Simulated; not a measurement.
# Dielectric function of NaScSe₂

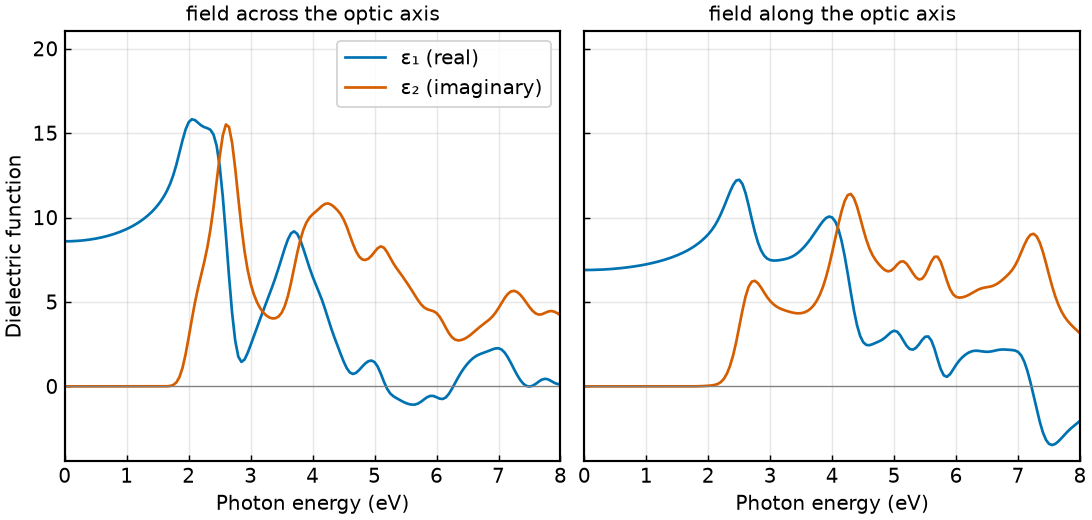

NaScSe₂, trigonal, space group R3̄m (No. 166), with a = 3.919 Å and c = 20.708 Å. The response was computed with PBE, from independent transitions between the bands, on a mesh of 10 × 10 × 10 k-points, with Gaussian lines of 0.25 eV full width.

With the ions held still, the dielectric constant at zero frequency is 8.59 with the field across the optic axis; its root, 2.93, is the refractive index between the lattice vibrations and the gap. ε₂ is largest at 2.6 eV, where it reaches 15.5, with further clear peaks at 4.2 and 7.2 eV. ε₁ first turns negative at 5.2 eV. With the field along the optic axis, ε₁ starts from 6.89 (an index of 2.62). ε₂ is largest at 4.3 eV, where it reaches 11.4, with further clear peaks at 2.7, 5.7 and 7.2 eV. ε₁ turns negative at 7.2 eV. The smallest vertical gap on the mesh is 1.93 eV.

Weak waves in the curves can still stem from the k-mesh. The attraction between electron and hole is left out; it would move strength to lower energies. Local fields are left out too. The smallest gap of all, 1.30 eV on the mesh, is indirect; the weak absorption that sets in there needs phonons and is missing here. PBE as a rule gives too small gaps, so direct absorption probably starts at a higher energy in the real crystal.

Run time: 21 s on 4 threads of AMD EPYC 9R45 (Zen 5), shared host (SCF and optical response, PBE, NaScSe2, 4 atoms, k-mesh 7×7×7, cutoff 420 eV, dense mesh 10×10×10).
